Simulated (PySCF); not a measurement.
**C3H8 (propane): B3LYP/def2-SVP**

What is the vertical ionisation energy of C3H8 (propane) at B3LYP/def2-SVP? 

The results are computed with PySCF 2.14.0.

**What was measured.**

From NIST CCCBDB, for the gas: dipole moment 0.08 D.

The runs below are set against these values where they give the same quantity.

## (1) The system as given

C3H8 has 11 atoms, charge 0, and is taken as a singlet. SMILES: `CCC`. The shape is that of a PBE0-D4/def2-TZVP optimisation.

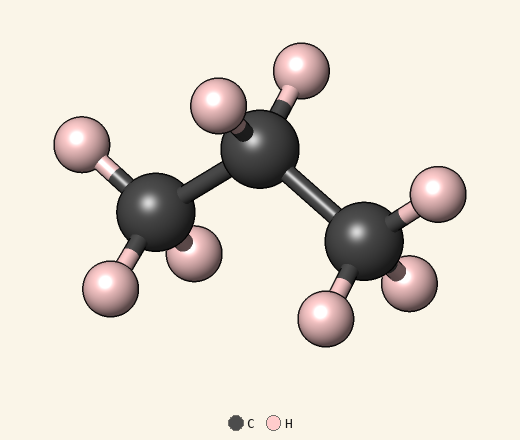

Viewed from a chosen angle; carbon dark grey, hydrogen pink.

## (2) The energy at B3LYP/def2-SVP

File calc.py:

```python
from pyscf import gto, dft

mol = gto.M(
    atom='''
C       -0.832500       0.724300      -0.658500
C       -0.124000       0.185100       0.572600
C        0.924300      -0.861400       0.234500
H       -1.340400      -0.077400      -1.202300
H       -0.122300       1.189000      -1.348600
H       -1.581700       1.475200      -0.396800
H        0.347000       1.012100       1.114700
H       -0.861000      -0.244700       1.259400
H        1.423000      -1.237800       1.130800
H        1.692700      -0.448800      -0.425700
H        0.475000      -1.715700      -0.280200
''',
    spin=0,
    basis='def2-svp',
    charge=0,
    max_memory=1860,
    verbose=3,
)

myscf = dft.RKS(mol)
myscf.xc = 'b3lyp'
myscf.grids.level = 4
myscf.conv_tol = 1e-10
myscf.kernel()
if not myscf.converged:
    myscf = myscf.newton().run(myscf.mo_coeff, myscf.mo_occ)

etot = myscf.e_tot
print('E = %.10f Eh' % etot)
```

Run with:

```bash
$ OMP_NUM_THREADS=1 python calc.py
```

What it wrote:

```text
converged SCF energy = -119.056655901843
E = -119.0566559018 Eh
```

Run time: 10 s. Hardware: 1 thread of Arm Neoverse V2, shared host; peak memory 0.4 GiB.

## (3) The doublet cation

File run.py:

```python
from pyscf import gto, dft

system = gto.M(
    atom='''
C     -1.573197     1.368729    -1.244385
C     -0.234326     0.349788     1.082057
C      1.746674    -1.627810     0.443141
H     -2.532989    -0.146265    -2.272018
H     -0.231114     2.246884    -2.548485
H     -2.988980     2.787724    -0.749843
H      0.655735     1.912592     2.106478
H     -1.627054    -0.462416     2.379921
H      2.689080    -2.339103     2.136902
H      3.198739    -0.848109    -0.804456
H      0.897620    -3.242203    -0.529501
''',
    verbose=3,
    basis='def2-svp',
    unit='bohr',
    max_memory=1860,
    spin=1,
    charge=1,
)

mf = dft.UKS(system, xc='b3lyp')
mf.grids.level = 4
mf.conv_tol = 1e-10
mf.kernel()
if not mf.converged:
    mf = mf.newton().run(mf.mo_coeff, mf.mo_occ)

e_final = mf.e_tot
print(f'total energy: {e_final:.8f} hartree')
```

Run with:

```bash
$ OMP_NUM_THREADS=1 python run.py
```

What it wrote:

```text
converged SCF energy = -118.634750259462  <S^2> = 0.7528407  2S+1 = 2.0028387
total energy: -118.63475026 hartree
```

Run time: 20 s. Hardware: 1 thread of Arm Neoverse V2, shared host; peak memory 0.41 GiB.

## (4) Summary of results

Level: B3LYP/def2-SVP.

```
                                          quantity          value
                        singlet C3H8: total energy  -119.05666 Eh
                       singlet C3H8: dipole moment         0.06 D
                         singlet C3H8: HOMO energy       -8.88 eV
                         singlet C3H8: LUMO energy        1.59 eV
                       singlet C3H8: HOMO–LUMO gap       10.47 eV
                      doublet cation: total energy  -118.63475 Eh
doublet cation: HOMO energy (highest over α and β)      -15.82 eV
 doublet cation: LUMO energy (lowest over α and β)      -14.08 eV
                              doublet cation: ⟨S²⟩          0.753
vertical ionisation energy (to the doublet cation)      11.481 eV
```

**Reading.** The vertical ionisation energy comes to 11.48 eV (1108 kJ/mol). −ε(HOMO) before ionisation, 8.88 eV, is 2.60 eV below this ionisation energy. At B3LYP/def2-SVP: The measured dipole moment is 0.08 D (NIST CCCBDB); the computed value is 0.02 D (27 %) too low. Mulliken charges (doublet cation) run from -0.11 on C2 to +0.20 on H7.
